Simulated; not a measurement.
## AlH3 (R-3c): V_Al, q = 0

Wanted: the geometry of V_Al at charge 0 in AlH3 (R-3c), and the states that it brings. We take a cell of 64 host atoms with 1 Al taken out.

Main program and level: unnamed code; plane-wave PAW DFT, PBEsol; relaxation and single points of a defect supercell.

## Step 1: The starting structure

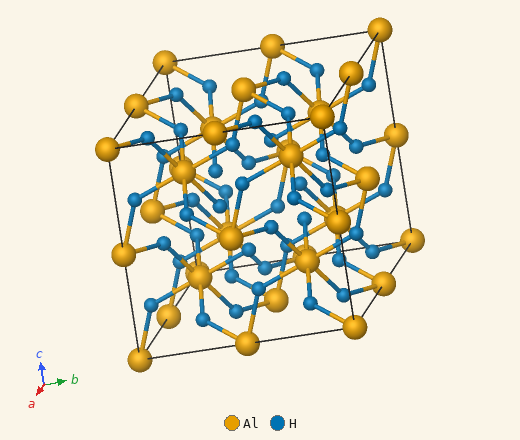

Start, viewed slightly off an axis; aluminium orange, hydrogen blue. Bonds to atoms that aren't drawn are left out. Some periodic images of atoms are drawn too.

The cell holds 63 atoms: 15 Al and 48 H. Its edges and angles: a = 9.317 Å, b = 9.317 Å, c = 9.317 Å, α = 55.6°, β = 55.6°, γ = 55.6°. It derives from AlH3 (space group R-3c). Nearest the centre at fractional (0.500, 0.500, 0.500): H23 at 1.72 Å, H28 at 1.72 Å, H38 at 1.72 Å, H13 at 1.72 Å, H56 at 1.72 Å, H43 at 1.72 Å, H39 at 3.09 Å, H21 at 3.09 Å.

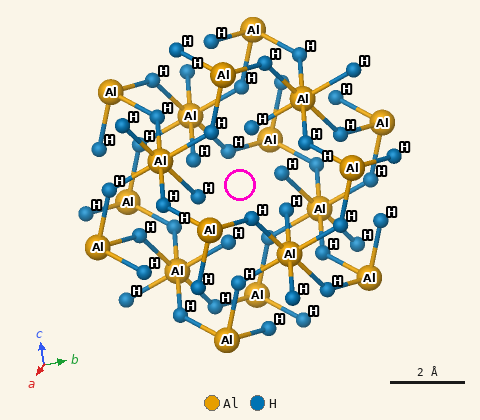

The atoms within 5 Å of the centre. A ring marks the centre wherever it is empty.

Structure file:

```xyz
63
Lattice="4.3455 2.5088 7.8505 -4.3455 2.5088 7.8505 0.0000 -5.0177 7.8505" Properties=species:S:1:pos:R:3 pbc="T T T"
Al    0.0000    0.0000    5.8878
Al    0.0000    0.0000    0.0000
H    -0.7552    1.2008    4.9065
H     1.4175    0.0536    4.9065
H     0.6623    1.2544    6.8691
H    -1.4175   -0.0536    6.8691
H     0.7552   -1.2008    6.8691
H    -0.6623   -1.2544    4.9065
Al    0.0000   -2.5088    9.8131
Al    0.0000   -2.5088    3.9252
H    -0.7552   -1.3081    8.8318
H     1.4175   -2.4552    8.8318
H     0.6623   -1.2544   10.7944
H    -1.4175   -2.5625   10.7944
H     0.7552   -3.7096   10.7944
H    -0.6623   -3.7633    8.8318
Al   -2.1727    1.2544    9.8131
Al   -2.1727    1.2544    3.9252
H    -2.9279    2.4552    8.8318
H    -0.7552    1.3081    8.8318
H    -1.5104    2.5088   10.7944
H    -3.5902    1.2008   10.7944
H    -1.4175    0.0536   10.7944
H    -2.8350    0.0000    8.8318
Al   -2.1727   -1.2544   13.7383
Al   -2.1727   -1.2544    7.8505
H    -2.9279   -0.0536   12.7570
H    -0.7552   -1.2008   12.7570
H    -1.5104    0.0000   14.7196
H    -3.5902   -1.3081   14.7196
H    -1.4175   -2.4552   14.7196
H    -2.8350   -2.5088   12.7570
Al    2.1727    1.2544    9.8131
Al    2.1727    1.2544    3.9252
H     1.4175    2.4552    8.8318
H     3.5902    1.3081    8.8318
H     2.8350    2.5088   10.7944
H     0.7552    1.2008   10.7944
H     2.9279    0.0536   10.7944
H     1.5104    0.0000    8.8318
Al    2.1727   -1.2544   13.7383
Al    2.1727   -1.2544    7.8505
H     1.4175   -0.0536   12.7570
H     3.5902   -1.2008   12.7570
H     2.8350    0.0000   14.7196
H     0.7552   -1.3081   14.7196
H     2.9279   -2.4552   14.7196
H     1.5104   -2.5088   12.7570
Al    0.0000    2.5088   13.7383
Al    0.0000    2.5088    7.8505
H    -0.7552    3.7096   12.7570
H     1.4175    2.5625   12.7570
H     0.6623    3.7633   14.7196
H    -1.4175    2.4552   14.7196
H     0.7552    1.3081   14.7196
H    -0.6623    1.2544   12.7570
Al    0.0000    0.0000   17.6635
H    -0.7552    1.2008   16.6822
H     1.4175    0.0536   16.6822
H     0.6623    1.2544   18.6448
H    -1.4175   -0.0536   18.6448
H     0.7552   -1.2008   18.6448
H    -0.6623   -1.2544   16.6822
```

The host's dielectric constants go in as inputs: (4.97, 4.97, 5.17) for the electrons alone, (11.61, 11.61, 14.44) with the ions, computed on the host (DFPT, PBEsol).

The cell's shortest repeat is 8.7 Å.

Spin is on, and the cell's moment is fixed at 1 μB.

## Step 2: Relaxation, PBEsol

Each atom starts 0.05 Å or so off its site in a random direction: a symmetric start keeps its symmetry, and would miss off-centre moves and Jahn–Teller distortions. Forces are taken at the zone centre alone. The electron count is odd, so at least one spin is unpaired; this run locks the moment at 1 μB.

Input file q0_M1.relax/input.yaml:

```yaml
crystal:
  lattice:
    - [2.17272665, 1.25442433, 3.92522727]
    - [-2.17272665, 1.25442433, 3.92522727]
    - [0.0, -2.50884862, 3.92522728]
  atoms:
    - { symbol: Al, position: [0.5, 0.5, 0.5] }
    - { symbol: Al, position: [0.0, 0.0, 0.0] }
    - { symbol: H, position: [0.40241194, 0.75, 0.09758806] }
    - { symbol: H, position: [0.75, 0.09758806, 0.40241194] }
    - { symbol: H, position: [0.90241194, 0.59758806, 0.25] }
    - { symbol: H, position: [0.25, 0.90241194, 0.59758806] }
    - { symbol: H, position: [0.59758806, 0.25, 0.90241194] }
    - { symbol: H, position: [0.09758806, 0.40241194, 0.75] }
  supercell: [2, 2, 2]
  defects: [{ vacancy: 57 }]
basis:
  ecutwfc: 420
  xc_grid: 2
hamiltonian:
  xc: pbesol
kpoints:
  mp_grid: { grid: [1, 1, 1] }
magnetization:
  spin_polarized: true
  initial_magnetization: 1
  spin_locking: { lock_magnetization: hard }
scf:
  occupations: { method: fixed }
  max_iter: 100
output:
  forces: true
  charged_corrections:
    epsilon: [4.97, 4.97, 5.17]
    static_epsilon: [11.61, 11.61, 14.44]
relax:
  f_tol: 0.01
  max_steps: 80
  random_displacement: { amplitude: 0.05, seed: 2643 }
checkpoint:
  write: "../q0_M1.relax.run"
  compress: false
  write_wavefunctions: true
  write_every: 100000
```

The run is started by

```
dft run input.yaml --threads 2 --pin off --max-ram 3768MiB --backend cpu --events-out ev --progress --plain --runs-dir out
```

Numbers of over 12 decimals in the logs are rounded to 6 here.

The program printed:

```text
[... repeated set-up lines and file paths are left out, and long positions are rounded to six places ...]
Engine: dft, aarch64-unknown-linux-gnu
Pseudopotentials: kind: paw
Pseudopotential: Al, paw, valence charge 3, recommended cutoff 420 eV (normal), Al.paw
Pseudopotential: H, paw, valence charge 1, recommended cutoff 420 eV (normal), H.paw
Functional definition: PBEsol
  exchange = pbesol_x
  correlation = pbesol_c
Crystal: 63 atoms, lattice volume = 513.518 Å³
Basis set: ecut = 420 eV, 10017 PW (Γ), exchange–correlation on 128×128×128 points (8 copies of the dense FFT grid, shifted against one another)
Bands: 110, of which v1, the nominal top of the filled ones, is band 47 counted from 1 (46 counted from 0)
Symmetry: 1 space group operations
k-points: 1
Non-local potential: Al, projectors of the file, l = 0: 2, l = 1: 2, l = 2: 1
Non-local potential: H, projectors of the file, l = 0: 2, l = 1: 1
PAW form: soft (Blöchl's): semilocal exchange-correlation on the pseudo side does not see the compensation charge
PAW frozen core: Al, regenerated for the run's functional, and the local potential with it (the file was generated under x = pbe(κ = 0.804, μ = 0.219515), c = pbe(β = 0.066725))
PAW one-centre angular grid: Al, 110 points (default); XC on 64 Gauss nodes
PAW one-centre angular grid: H, 110 points (default); XC on 64 Gauss nodes
Initial density: superposition of atomic densities (chi_scale 0.1, normalization cell, long waves kept (reshape's long-wave potential 0.04 eV rms))
Starting moments: Σ|m| = 1 μB on 63 of 63 sites
Initial wavefunctions: pseudopotential atomic-orbital guess
Functional: x = pbesol(κ = 0.804, μ = 0.123457), c = pbesol(β = 0.046)
SCF iter   1: F=—  HF=-8618.084995 eV  |F-HF|=—  |Δ(HF+E_count)|=         —  Δρ=4.16e-2 (↑4.15e-2 ↓4.16e-2)  dr2=2.77e1  dr2_m=9.31e-2  M=1.000 μB ∫|m|=1.024 μB  β_m=0.30  ethr=3.10e-3  ⟨swp⟩=6.0  Hψ=744  notcnv=0  defer=122
preconditioner: auto → Resta (q_TF=auto, 2.052 Å⁻¹)  ε∞=2.8  [insulator: Δε(μ)=0.018 eV  Ē_g=11.860 eV  n_scr=70 (ndim 8)  ℏωp=15.8 eV  f_vac=0.000  ε∞_Penn≈2.8]
spin=Collinear: Resta preconditioning applied to the charge; magnetization (m = ρ↑ − ρ↓) channel mixes plain (no charge-response kernel on spin).
SCF iter   2: F=—  HF=-8613.684263 eV  |F-HF|=—  |Δ(HF+E_count)|=    4.40e0  Δρ=2.88e-2 (↑2.88e-2 ↓2.85e-2)  dr2=1.38e1  dr2_m=6.87e-2  M=1.000 μB ∫|m|=1.159 μB  β_m=0.54  ethr=3.10e-3  ⟨swp⟩=3.0  Hψ=312  notcnv=0  defer=112
SCF iter   3: F=—  HF=-8611.431040 eV  |F-HF|=—  |Δ(HF+E_count)|=    2.25e0  Δρ=1.97e-2 (↑1.69e-2 ↓1.97e-2)  dr2=1.27e1  dr2_m=7.63e-2  M=1.000 μB ∫|m|=1.058 μB  β_m=0.51  ethr=3.10e-3  ⟨swp⟩=2.5  Hψ=206  notcnv=0  defer=123
SCF iter   4: F=—  HF=-8609.678989 eV  |F-HF|=—  |Δ(HF+E_count)|=    1.75e0  Δρ=8.53e-3 (↑8.53e-3 ↓7.52e-3)  dr2=2.70e0  dr2_m=3.74e-2  M=1.000 μB ∫|m|=1.135 μB  β_m=0.42  ethr=3.10e-3  ⟨swp⟩=2.0  Hψ=240  notcnv=0  defer=120
SCF iter   5: F=—  HF=-8609.537412 eV  |F-HF|=—  |Δ(HF+E_count)|=   1.42e-1  Δρ=7.84e-3 (↑7.84e-3 ↓4.80e-3)  dr2=1.33e0  dr2_m=5.33e-2  M=1.000 μB ∫|m|=1.248 μB  β_m=0.41  ethr=2.91e-3  ⟨swp⟩=1.0  Hψ=110  notcnv=0  defer=110
SCF iter   6: F=—  HF=-8609.439947 eV  |F-HF|=—  |Δ(HF+E_count)|=   9.75e-2  Δρ=5.99e-3 (↑5.99e-3 ↓2.78e-3)  dr2=4.85e-1  dr2_m=4.19e-2  M=1.000 μB ∫|m|=1.311 μB  β_m=0.70  ethr=1.43e-3  ⟨swp⟩=1.0  Hψ=110  notcnv=0  defer=110
SCF iter   7: F=—  HF=-8609.491080 eV  |F-HF|=—  |Δ(HF+E_count)|=   5.11e-2  Δρ=5.15e-3 (↑5.15e-3 ↓3.94e-3)  dr2=6.75e-1  dr2_m=2.72e-2  M=1.000 μB ∫|m|=1.316 μB  β_m=0.52  ethr=5.22e-4  ⟨swp⟩=2.0  Hψ=183  notcnv=0  defer=113
SCF iter   8: F=—  HF=-8609.465325 eV  |F-HF|=—  |Δ(HF+E_count)|=   2.58e-2  Δρ=6.23e-3 (↑6.23e-3 ↓1.50e-3)  dr2=5.42e-1  dr2_m=3.84e-2  M=1.000 μB ∫|m|=1.363 μB  β_m=0.69  ethr=5.22e-4  ⟨swp⟩=1.0  Hψ=173  notcnv=0  defer=110
SCF iter   9: F=—  HF=-8609.439120 eV  |F-HF|=—  |Δ(HF+E_count)|=   2.62e-2  Δρ=5.22e-3 (↑5.22e-3 ↓1.12e-3)  dr2=3.79e-1  dr2_m=2.93e-2  M=1.000 μB ∫|m|=1.357 μB  β_m=0.84  ethr=5.22e-4  ⟨swp⟩=1.0  Hψ=110  notcnv=0  defer=110
SCF iter  10: F=—  HF=-8609.474451 eV  |F-HF|=—  |Δ(HF+E_count)|=   3.53e-2  Δρ=4.84e-3 (↑4.84e-3 ↓2.49e-3)  dr2=4.48e-1  dr2_m=2.43e-2  M=1.000 μB ∫|m|=1.413 μB  β_m=0.55  ethr=4.08e-4  ⟨swp⟩=1.5  Hψ=113  notcnv=0  defer=110
SCF iter  11: F=—  HF=-8609.459151 eV  |F-HF|=—  |Δ(HF+E_count)|=   1.53e-2  Δρ=4.54e-3 (↑4.54e-3 ↓1.87e-3)  dr2=3.39e-1  dr2_m=2.21e-2  M=1.000 μB ∫|m|=1.411 μB  β_m=0.71  ethr=4.08e-4  ⟨swp⟩=1.0  Hψ=173  notcnv=0  defer=110
SCF iter  12: F=—  HF=-8609.440894 eV  |F-HF|=—  |Δ(HF+E_count)|=   1.83e-2  Δρ=4.59e-3 (↑4.59e-3 ↓9.86e-4)  dr2=2.35e-1  dr2_m=2.81e-2  M=1.000 μB ∫|m|=1.592 μB  β_m=0.62  ethr=3.65e-4  ⟨swp⟩=1.0  Hψ=110  notcnv=0  defer=110
SCF iter  13: F=—  HF=-8609.459323 eV  |F-HF|=—  |Δ(HF+E_count)|=   1.84e-2  Δρ=5.00e-3 (↑5.00e-3 ↓4.37e-4)  dr2=2.72e-1  dr2_m=3.12e-2  M=1.000 μB ∫|m|=1.887 μB  β_m=0.08  ethr=2.53e-4  ⟨swp⟩=1.5  Hψ=111  notcnv=0  defer=110
SCF iter  14: F=—  HF=-8609.465670 eV  |F-HF|=—  |Δ(HF+E_count)|=   6.35e-3  Δρ=4.97e-3 (↑4.97e-3 ↓6.86e-4)  dr2=2.81e-1  dr2_m=3.11e-2  M=1.000 μB ∫|m|=1.920 μB  β_m=0.32  ethr=2.53e-4  ⟨swp⟩=1.0  Hψ=110  notcnv=0  defer=110
SCF iter  15: F=-8609.317345 eV  HF=-8609.488376 eV  |F-HF|=1.71e-1  |Δ(HF+E_count)|=   2.27e-2  Δρ=4.48e-3 (↑4.48e-3 ↓7.18e-4)  dr2=2.54e-1  dr2_m=2.34e-2  M=1.000 μB ∫|m|=2.257 μB  β_m=0.64  ethr=2.53e-4  ⟨swp⟩=2.0  Hψ=128  notcnv=0  defer=110
SCF iter  16: F=-8609.355256 eV  HF=-8609.490520 eV  |F-HF|=1.35e-1  |Δ(HF+E_count)|=   2.14e-3  Δρ=3.98e-3 (↑3.98e-3 ↓1.13e-3)  dr2=2.04e-1  dr2_m=1.95e-2  M=1.000 μB ∫|m|=2.292 μB  β_m=0.72  ethr=2.53e-4  ⟨swp⟩=1.0  Hψ=236  notcnv=0  defer=110
SCF iter  17: F=-8609.369203 eV  HF=-8609.475182 eV  |F-HF|=1.06e-1  |Δ(HF+E_count)|=   1.53e-2  Δρ=4.11e-3 (↑4.11e-3 ↓7.18e-4)  dr2=1.73e-1  dr2_m=2.33e-2  M=1.000 μB ∫|m|=2.175 μB  β_m=0.10  ethr=2.19e-4  ⟨swp⟩=1.5  Hψ=111  notcnv=0  defer=110
SCF iter  18: F=-8609.340430 eV  HF=-8609.481088 eV  |F-HF|=1.41e-1  |Δ(HF+E_count)|=   5.91e-3  Δρ=4.34e-3 (↑4.34e-3 ↓3.78e-4)  dr2=2.13e-1  dr2_m=2.30e-2  M=1.000 μB ∫|m|=2.225 μB  β_m=0.50  ethr=1.86e-4  ⟨swp⟩=1.5  Hψ=117  notcnv=0  defer=110
SCF iter  19: F=-8609.342656 eV  HF=-8609.479858 eV  |F-HF|=1.37e-1  |Δ(HF+E_count)|=   1.23e-3  Δρ=4.20e-3 (↑4.20e-3 ↓1.51e-3)  dr2=2.10e-1  dr2_m=2.58e-2  M=1.000 μB ∫|m|=2.284 μB  β_m=0.75  ethr=1.86e-4  ⟨swp⟩=2.0  Hψ=125  notcnv=0  defer=110
[...]
relax step  19: F+E_penalty+E_count = -8614.76766043 eV  Δ(F+E_penalty+E_count) = -1.966e-1 eV  max|allowed force component| = 8.360e-1 eV/Å  Δτ_max = 0.1952 Å  (6 SCF iters, dr2 threshold 5.86e-5 eV, accepted)
relax step  20: F+E_penalty+E_count = -8614.91670354 eV  Δ(F+E_penalty+E_count) = -1.490e-1 eV  max|allowed force component| = 1.909e0 eV/Å  Δτ_max = 0.1963 Å  (5 SCF iters, dr2 threshold 1.00e-4 eV, accepted)
relax step  21: F+E_penalty+E_count = -8615.10453180 eV  Δ(F+E_penalty+E_count) = -1.878e-1 eV  max|allowed force component| = 6.856e-1 eV/Å  Δτ_max = 0.1932 Å  (5 SCF iters, dr2 threshold 1.00e-4 eV, accepted)
relax step  22: F+E_penalty+E_count = -8615.21973696 eV  Δ(F+E_penalty+E_count) = -1.152e-1 eV  max|allowed force component| = 4.052e-1 eV/Å  Δτ_max = 0.2000 Å  (5 SCF iters, dr2 threshold 6.06e-5 eV, accepted)
relax step  23: F+E_penalty+E_count = -8615.27928397 eV  Δ(F+E_penalty+E_count) = -5.955e-2 eV  max|allowed force component| = 1.154e0 eV/Å  Δτ_max = 0.1984 Å  (5 SCF iters, dr2 threshold 2.12e-5 eV, accepted)
relax step  24: F+E_penalty+E_count = -8615.33213089 eV  Δ(F+E_penalty+E_count) = -5.285e-2 eV  max|allowed force component| = 6.947e-1 eV/Å  Δτ_max = 0.1903 Å  (5 SCF iters, dr2 threshold 1.00e-4 eV, accepted)
relax step  25: F+E_penalty+E_count = -8615.25489232 eV  Δ(F+E_penalty+E_count) = +7.724e-2 eV  max|allowed force component| = 3.514e-1 eV/Å  Δτ_max = 0.2000 Å  (6 SCF iters, dr2 threshold 1.00e-4 eV, rejected (line search))
relax step  26: F+E_penalty+E_count = -8615.39098381 eV  Δ(F+E_penalty+E_count) = -5.885e-2 eV  max|allowed force component| = 3.865e-1 eV/Å  Δτ_max = 0.0963 Å  (7 SCF iters, accepted)
relax step  27: F+E_penalty+E_count = -8615.39603462 eV  Δ(F+E_penalty+E_count) = -5.051e-3 eV  max|allowed force component| = 1.826e-1 eV/Å  Δτ_max = 0.1000 Å  (4 SCF iters, dr2 threshold 4.63e-5 eV, accepted)
relax step  28: F+E_penalty+E_count = -8615.40047908 eV  Δ(F+E_penalty+E_count) = -4.444e-3 eV  max|allowed force component| = 4.951e-2 eV/Å  Δτ_max = 0.0726 Å  (5 SCF iters, dr2 threshold 7.45e-6 eV, accepted)
relax step  29: F+E_penalty+E_count = -8615.40192154 eV  Δ(F+E_penalty+E_count) = -1.442e-3 eV  max|allowed force component| = 1.628e-2 eV/Å  Δτ_max = 0.0353 Å  (5 SCF iters, dr2 threshold 1.80e-7 eV, accepted)
relax step  30: F+E_penalty+E_count = -8615.40216032 eV  Δ(F+E_penalty+E_count) = -2.388e-4 eV  max|allowed force component| = 8.374e-3 eV/Å  Δτ_max = 0.0124 Å  (5 SCF iters, accepted)
relax step  31: F+E_penalty+E_count = -8615.40229191 eV  Δ(F+E_penalty+E_count) = -1.316e-4 eV  max|allowed force component| = 5.266e-3 eV/Å  Δτ_max = 0.0090 Å  (5 SCF iters, accepted)
SCF iter   1: F=—  HF=-8615.402181 eV  |F-HF|=—  |Δ(HF+E_count)|=         —  Δρ=7.07e-5 (↑6.71e-5 ↓7.07e-5)  dr2=5.90e-5  dr2_m=4.67e-8  M=1.000 μB ∫|m|=1.128 μB  β_m=0.30  ethr=8.35e-7  ⟨swp⟩=4.0  Hψ=401  notcnv=0  defer=123
SCF iter   2: F=—  HF=-8615.402335 eV  |F-HF|=—  |Δ(HF+E_count)|=   1.54e-4  Δρ=5.03e-5 (↑4.76e-5 ↓5.03e-5)  dr2=2.96e-5  dr2_m=2.56e-8  M=1.000 μB ∫|m|=1.128 μB  β_m=0.65  ethr=6.34e-8  ⟨swp⟩=1.0  Hψ=236  notcnv=0  defer=114
iter 3 did not close the SCF: its close was put off for a magnetic moment that had not settled (scf_convergence_deferred on its scf_iter line)
SCF iter   3: F=-8615.402331 eV  HF=-8615.402331 eV  |F-HF|=2.74e-8  |Δ(HF+E_count)|=   4.20e-6  Δρ=2.09e-6 (↑2.04e-6 ↓2.09e-6)  dr2=8.60e-8  dr2_m=2.93e-10  M=1.000 μB ∫|m|=1.128 μB  β_m=0.75  ethr=1.08e-10  ⟨swp⟩=3.0  Hψ=610  notcnv=0
SCF iter   4: F=-8615.402331 eV  HF=-8615.402331 eV  |F-HF|=5.97e-9  |Δ(HF+E_count)|=   3.37e-8  Δρ=5.52e-7 (↑5.52e-7 ↓5.48e-7)  dr2=6.15e-9  dr2_m=3.10e-11  M=1.000 μB ∫|m|=1.128 μB  ethr=9.24e-11  ⟨swp⟩=2.0  Hψ=427  notcnv=0
SCF 32 converged in 4 iterations: F = -8615.402331 eV  dr2 = 6.15e-9
relax step  32: F+E_penalty+E_count = -8615.40233130 eV  Δ(F+E_penalty+E_count) = -3.939e-5 eV  max|allowed force component| = 4.034e-3 eV/Å  Δτ_max = 0.0068 Å  (4 SCF iters, accepted)
NSCF: frozen V_eff on 1 k-points
the band table was solved once a step of the walk had ended and its energy, with any forces and stress, was formed, with the checks that follow a solve (1525 applications of the Hamiltonian). They found nothing against the state; [...]
SCF converged after 4 iterations
Magnetization: 1.0000 μB (47.0000 up, 46.0000 down)
Absolute magnetization: 1.1286 μB (∫|ρ↑−ρ↓|, with the PAW one-centre terms)
Spin contamination: 0.0008 ħ² per cell (⟨S²⟩ above its minimum at these occupations)
Per-site moments (μB) at R_I (Å): [(0.016342, 0.711824), (0.014039, 0.691925), (0.00143604, 0.715644), [... 60 left out ...]
Free energy (F): -8615.402331 eV
Harris-Foulkes:  -8615.402331 eV  (|F-HF|=5.97e-9)
Internal energy: -8615.402331 eV  (E = F + TS)
E sigma→0 (E₀):  -8615.402331 eV
Fermi energy:    3.563130 (↑ 3.563130, ↓ 1.380667) eV
--- Per-component energies (eV) ---
  E_band       = -186.833975
  E_kinetic    = 1015.976404
  E_local      = -737.235270  (includes V_loc(G=0)·N_el)
  E_nonlocal   = 218.779018
  E_hartree    = 196.731910
  E_xc         = -1017.645099
  E_vxc        = -993.885083  (∫ρ·V_xc dr)
  E_paw        = -6844.151150  (= ΣΔE_a)
  E_vpaw       = -83.873399  (= ΣTr[D̂ρ^β])
  E_aug_tail   = -0.059543  (compensation charges beyond the density's cutoff)
  E_ewald      = -1448.085687
  E_core_change = 0.287085  (= ΣΔE_core)
  E_smearing   = -0.000000  (= −TS)
  E_closure    = -0.000000  (closes the sum)
  Σ components = -8615.402331   (vs F -8615.402331, Δ=0.00e0)
--- Forces (eV/Å), atoms counted from 1 ---
  atom   1  Al    -0.00012203     0.00067685     0.00024954
  atom   2  Al    -0.00140738    -0.00187527     0.00047535
  [... 10 atoms left out ...]
  atom  13  H     -0.00206108     0.00372933    -0.00403411
  atom  14  H     -0.00031139    -0.00046990    -0.00059293
  [... 6 atoms left out ...]
  atom  21  H     -0.00074487    -0.00045327    -0.00042712
  [... 1 atom left out ...]
  atom  23  H      0.00038730    -0.00071440     0.00103718
  [... 3 atoms left out ...]
  atom  27  H     -0.00025870     0.00036417    -0.00099137
  atom  28  H      0.00217153    -0.00339234     0.00357821
  [... 9 atoms left out ...]
  atom  38  H      0.00055013     0.00075546    -0.00097679
  atom  39  H     -0.00040104    -0.00009980    -0.00047199
  [... 3 atoms left out ...]
  atom  43  H     -0.00104297    -0.00125752     0.00190163
  [... 12 atoms left out ...]
  atom  56  H      0.00046334     0.00045659    -0.00019182
  [... 7 atoms left out ...]
  max |Σ_I F_I| component: 3.03e-5 eV/Å
--- Band table (eV) ---
  k-point 0 ↑: bands = ["-7.8533", "-6.0930", "-5.9066", "-5.6044", [... 102 left out ...] "12.6415", "12.7163", "12.8381", "12.9673"]
  k-point 0 ↓: bands = ["-7.8075", "-6.0542", "-5.8651", "-5.5559", [... 102 left out ...] "12.6823", "12.7552", "12.8705", "13.0209"]
--- Relaxed structure (32 steps of the walk, 31 accepted, 0 SCFs on fresh bases) ---
  F+E_penalty+E_count = -8615.40233130 eV   max|allowed force component| = 4.034e-3 eV/Å
  atoms:
    - { symbol: Al, position: [0.251760, 0.250381, 0.240397] }
    - { symbol: Al, position: [0.007251, -0.034355, 0.014907] }
    [... 10 atoms left out ...]
    - { symbol: H, position: [0.349747, 0.567635, 0.628155] }
    - { symbol: H, position: [0.116687, 0.445796, 0.796561] }
    [... 6 atoms left out ...]
    - { symbol: H, position: [0.450905, 0.800626, 0.107245] }
    [... 1 atom left out ...]
    - { symbol: H, position: [0.295601, 0.621036, 0.457408] }
    [... 3 atoms left out ...]
    - { symbol: H, position: [0.206199, 0.875652, 0.538994] }
    - { symbol: H, position: [0.387407, 0.522239, 0.708877] }
    [... 9 atoms left out ...]
    - { symbol: H, position: [0.734305, 0.327631, 0.519890] }
    - { symbol: H, position: [0.791286, 0.144006, 0.443995] }
    [... 3 atoms left out ...]
    - { symbol: H, position: [0.703293, 0.420543, 0.529831] }
    [... 12 atoms left out ...]
    - { symbol: H, position: [0.541164, 0.709521, 0.361847] }
    [... 7 atoms left out ...]
```

Wall time 3.5 min (2 threads of Arm Neoverse V1, shared host); peak memory 0.69 GiB; 6.9 min of CPU time.

(Continued in part 2 of 2.)

[Logs are printed without paths, hosts, clocks, repeated set-up lines and the standing remarks that a program may print on its own settings, such as how far it seeks lower states.]

[Hosts, paths, dates, database ids (printed as entryN), source tags and the programs' standing remarks are cut or masked in the printed files.]

[A defect's name tells the site on which it was built; relaxed atoms can leave that site.]

[For some hosts the program warned that the k-mesh of the response run may be too coarse for force constants and the static dielectric constant; such warnings are not shown here.]
